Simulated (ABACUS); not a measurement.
Mo: band-structure run (part 1 of 2)

System: Mo (Im-3m, 1 atom in the cell).
Method: Kohn-Sham DFT of a periodic cell, LDA-PW92, PseudoDojo NC SR 0.4.1 LDA standard, no spin polarisation (ABACUS 3.10.1).

The structure derives from a Materials Project entry.

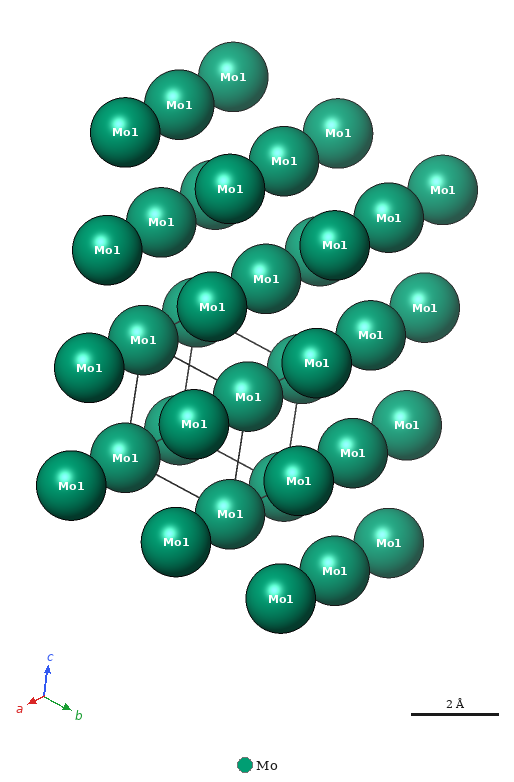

The structure as given in the input (spheres-only view of the cell of the calculation, repeated 2 × 2 × 3, seen slightly off an axis; atoms are numbered from 1 in the order of the input).

Input:
```
INPUT_PARAMETERS
suffix              Mo
calculation         scf
basis_type          pw
pseudo_dir          ./
symmetry            1
dft_functional      LDA_X+LDA_C_PW
ecutwfc             81
pseudo_rcut         7
nspin               1
nbands              17
ks_solver           dav
smearing_method     fd
smearing_sigma      0.00367493
scf_thr             1e-08
scf_nmax            100
mixing_type         broyden
mixing_beta         0.7
cal_force           1
cal_stress          1
out_chg             1
out_pot             2
out_elf             1
```

File STRU:
```
ATOMIC_SPECIES
Mo 95.9500 Mo.upf

LATTICE_CONSTANT
1.8897261246

LATTICE_VECTORS
-1.5838089719 1.5838089719 1.5838089719
1.5838089719 -1.5838089719 1.5838089719
1.5838089719 1.5838089719 -1.5838089719

ATOMIC_POSITIONS
Direct

Mo
0.0
1
0.0000000000 0.0000000000 0.0000000000 1 1 1
```

File KPT:
```
K_POINTS
0
Gamma
10 10 10 0 0 0
```

Launched with:
```bash
OMP_NUM_THREADS=1 mpirun -np 4 abacus > log
```

The program's output:
```
ABACUS v3.10.1

               Atomic-orbital Based Ab-initio Computation at UStc

 ------------------------------------------------------------------------------------

 READING GENERAL INFORMATION
                           global_out_dir = OUT.Mo/
                           global_in_card = INPUT
                               pseudo_dir = ./
                              orbital_dir =
                                    DSIZE = 4
                                    GSIZE = 1

 READING UNITCELL INFORMATION
                                    ntype = 1
                  lattice constant (Bohr) = 1.88973
              lattice constant (Angstrom) = 1

 READING ATOM TYPE 1
                               atom label = Mo
                      L=0, number of zeta = 1
                      L=1, number of zeta = 1
                      L=2, number of zeta = 1
             number of atom for this type = 1

                        TOTAL ATOM NUMBER = 1
DIRECT COORDINATES
    atom                   x                   y                   z     mag                  vx                  vy                  vz
taud_Mo1            0.0000000000        0.0000000000        0.0000000000  0.0000        0.0000000000        0.0000000000        0.0000000000

                          Volume (Bohr^3) = 107.242
                             Volume (A^3) = 15.8916

 Lattice vectors: (Cartesian coordinate: in unit of a_0)
             -1.58381            +1.58381            +1.58381
             +1.58381            -1.58381            +1.58381
             +1.58381            +1.58381            -1.58381
 Reciprocal vectors: (Cartesian coordinate: in unit of 2 pi/a_0)
                   +0           +0.315695           +0.315695
            +0.315695                  +0           +0.315695
            +0.315695           +0.315695                  +0
 The esolver type has been set to : ksdft_pw

                PAO radial cut off (Bohr) = 7

 Read in pseudopotential file is Mo.upf
                     pseudopotential type = NC
          exchange-correlation functional = SLAPWNOGXNOGC
                 nonlocal core correction = 1
                        valence electrons = 14
                                     lmax = 2
                           number of zeta = 4
                     number of projectors = 6
                           L of projector = 0
                           L of projector = 0
                           L of projector = 1
                           L of projector = 1
                           L of projector = 2
                           L of projector = 2
 XC functional updated to : LDA_X+LDA_C_PW
          exchange-correlation functional = LDA_X+LDA_C_PW
     initial pseudo atomic orbital number = 10

 SETUP THE ELECTRONS NUMBER
            electron number of element Mo = 14
      total electron number of element Mo = 14
            AUTOSET number of electrons:  = 14
                           occupied bands = 7
                                   NBANDS = 17
                                   NLOCAL = 9

%%%%%%%%%%%%%%%%%%%%%%%%%%%%%%%%%%%%%%%%%%%%%%%%%%%%%%%%%%%%%%%%%%%%%%%%%%%%%%%%%%%%%%%%%%%%%%%%%%%%%%%%%%
 Warning: the number of valence electrons in pseudopotential > 6 for Mo: [Kr] 4d5 5s1
 Pseudopotentials with additional electrons can yield (more) accurate outcomes, but may be less efficient.
 If you're confident that your chosen pseudopotential is appropriate, you can safely ignore this warning.
%%%%%%%%%%%%%%%%%%%%%%%%%%%%%%%%%%%%%%%%%%%%%%%%%%%%%%%%%%%%%%%%%%%%%%%%%%%%%%%%%%%%%%%%%%%%%%%%%%%%%%%%%%

 SETUP THE PLANE WAVE BASIS
 energy cutoff for charge/potential (unit:Ry) = 324
            fft grid for charge/potential = [ 30, 30, 30 ]
                        fft grid division = [ 1, 1, 1 ]
        big fft grid for charge/potential = [ 30, 30, 30 ]
                                     nbxx = 7200
                                     nrxx = 7200

 SETUP PLANE WAVES FOR CHARGE/POTENTIAL
                    number of plane waves = 10641
                         number of sticks = 657

 PARALLEL PW FOR CHARGE/POTENTIAL
     PROC   COLUMNS(POT)             PW
        1            164           2660
        2            164           2660
        3            165           2661
        4            164           2660
 --------------- sum -------------------
        4            657          10641
                            number of |g| = 134
                                  max |g| = 29.301
                                  min |g| = 0.199326

----------- Double Check Mixing Parameters Begin ------------
mixing_type: broyden
mixing_beta: 0.7
mixing_gg0: 1
mixing_gg0_min: 0.1
mixing_ndim: 8
----------- Double Check Mixing Parameters End ------------

 LATTICE VECTORS: (CARTESIAN COORDINATE: IN UNIT OF A0)
             -1.58381            +1.58381            +1.58381
             +1.58381            -1.58381            +1.58381
             +1.58381            +1.58381            -1.58381
                       right hand lattice = 1
                                   NORM_A = 2.74324
                                   NORM_B = 2.74324
                                   NORM_C = 2.74324
                           ALPHA (DEGREE) = 109.471
                           BETA  (DEGREE) = 109.471
                           GAMMA (DEGREE) = 109.471

 The lattice vectors have been changed (STRU_SIMPLE.cif)

(for optimal symmetric configuration:)
                             BRAVAIS TYPE = 2
                     BRAVAIS LATTICE NAME = 02. Cubic I (body-centered)
                                    ibrav = 2
                                    IBRAV = 2
                                  BRAVAIS = BODY CENTERED CUBIC
                       LATTICE CONSTANT A = 3.16762
Original cell was already a primitive cell.
                        ROTATION MATRICES = 48
              PURE POINT GROUP OPERATIONS = 48
                   SPACE GROUP OPERATIONS = 48
                              POINT GROUP = O_h
               POINT GROUP IN SPACE GROUP = O_h

 SETUP K-POINTS
                                    nspin = 1
                   Input type of k points = Monkhorst-Pack(Gamma)
                                   nkstot = 1000
                       right hand lattice = 1
(for reciprocal lattice: )
                             BRAVAIS TYPE = 3
                     BRAVAIS LATTICE NAME = 03. Cubic F (face-centered)
                                    ibrav = 3
                       right hand lattice = 1
(for k-lattice: )
                             BRAVAIS TYPE = 3
                     BRAVAIS LATTICE NAME = 03. Cubic F (face-centered)
                                    ibrav = 3
                       right hand lattice = 1
                        ROTATION MATRICES = 48
                               nkstot_ibz = 47
K-POINTS REDUCTION ACCORDING TO SYMMETRY
     IBZ    DIRECT_X    DIRECT_Y    DIRECT_Z  WEIGHT  ibz2bz
       1  0.00000000  0.00000000  0.00000000  0.0010       0
       2 -0.10000000  0.10000000  0.00000000  0.0120       1
       3 -0.20000000  0.20000000  0.00000000  0.0120       2
       4 -0.30000000  0.30000000  0.00000000  0.0120       3
       5 -0.40000000  0.40000000  0.00000000  0.0120       4
       6  0.50000000  0.50000000  0.00000000  0.0060       5
       7  0.10000000  0.10000000 -0.20000000  0.0240      11
       8 -0.10000000 -0.20000000  0.30000000  0.0480      12
       9 -0.40000000  0.30000000  0.10000000  0.0480      13
      10  0.50000000  0.40000000  0.10000000  0.0480      14
      11 -0.20000000 -0.20000000  0.40000000  0.0240      22
      12  0.50000000  0.30000000  0.20000000  0.0480      23
      13  0.40000000  0.40000000  0.20000000  0.0240      24
      14  0.40000000  0.30000000  0.30000000  0.0240      33
      15 -0.10000000 -0.10000000  0.30000000  0.0080     111
      16 -0.10000000 -0.20000000  0.40000000  0.0240     112
      17  0.50000000  0.30000000  0.10000000  0.0240     113
      18  0.40000000  0.40000000  0.10000000  0.0120     114
      19 -0.10000000  0.10000000  0.10000000  0.0060     119
      20  0.50000000  0.20000000  0.20000000  0.0240     122
      21  0.40000000  0.30000000  0.20000000  0.0480     123
      22 -0.20000000  0.20000000  0.10000000  0.0240     128
      23  0.30000000  0.30000000  0.30000000  0.0080     133
      24 -0.30000000  0.30000000  0.10000000  0.0240     137
      25 -0.30000000  0.20000000  0.20000000  0.0240     138
      26 -0.40000000  0.40000000  0.10000000  0.0240     146
      27 -0.40000000  0.30000000  0.20000000  0.0480     147
      28  0.50000000  0.50000000  0.10000000  0.0120     155
      29  0.50000000  0.40000000  0.20000000  0.0480     156
      30  0.50000000  0.30000000  0.30000000  0.0240     157
[... 17 further k points ...]

                               nkstot now = 47
[... K-POINTS DIRECT COORDINATES: 47 rows ...]

           k-point number in this process = 47
       minimum distributed K point number = 47
[... stars of the k points ...]

[... K-POINTS CARTESIAN COORDINATES: 47 rows ...]

[... K-POINTS DIRECT COORDINATES: 47 rows ...]

 SETUP PLANE WAVES FOR WAVE FUNCTIONS
     energy cutoff for wavefunc (unit:Ry) = 81
              fft grid for wave functions = [ 30, 30, 30 ]
                    number of plane waves = 2315
                         number of sticks = 233

 PARALLEL PW FOR WAVE FUNCTIONS
     PROC   COLUMNS(POT)             PW
        1             58            579
        2             59            580
        3             58            578
        4             58            578
 --------------- sum -------------------
        4            233           2315

 SETUP NONLOCAL PSEUDOPOTENTIALS IN PLANE WAVE BASIS
 Mo non-local projectors:
 projector 1 L=0
 projector 2 L=0
 projector 3 L=1
 projector 4 L=1
 projector 5 L=2
 projector 6 L=2
      TOTAL NUMBER OF NONLOCAL PROJECTORS = 18

 Init Non-Local PseudoPotential table :
 Init Non-Local-Pseudopotential done.

                                     npwx = 341

 Make real space PAO into reciprocal space.
       max mesh points in Pseudopotential = 701
     dq(describe PAO in reciprocal space) = 0.01
                                    max q = 1084

 number of pseudo atomic orbitals for Mo is 4
WARNING: norm of atomic wavefunction # 3 of atomic type Mo is 0.999108, renormalized
WARNING: norm of atomic wavefunction # 4 of atomic type Mo is 0.990139, renormalized

 -------------------------------------------
 SELF-CONSISTENT
 -------------------------------------------
                                 init_chg = atomic

 PW ALGORITHM --------------- ION=   1  ELEC=   1--------------------------------

 Density error is 0.148772407958
                          Error Threshold = 0.01
----------------------------------------------------------
     Energy           Rydberg                 eV
----------------------------------------------------------
 E_KohnSham     -140.7001814013      -1914.3241766913
 E_Harris       -143.3247569803      -1950.0333593974
 E_Fermi        1.5936255135         21.6823874621
----------------------------------------------------------

 PW ALGORITHM --------------- ION=   1  ELEC=   2--------------------------------
```
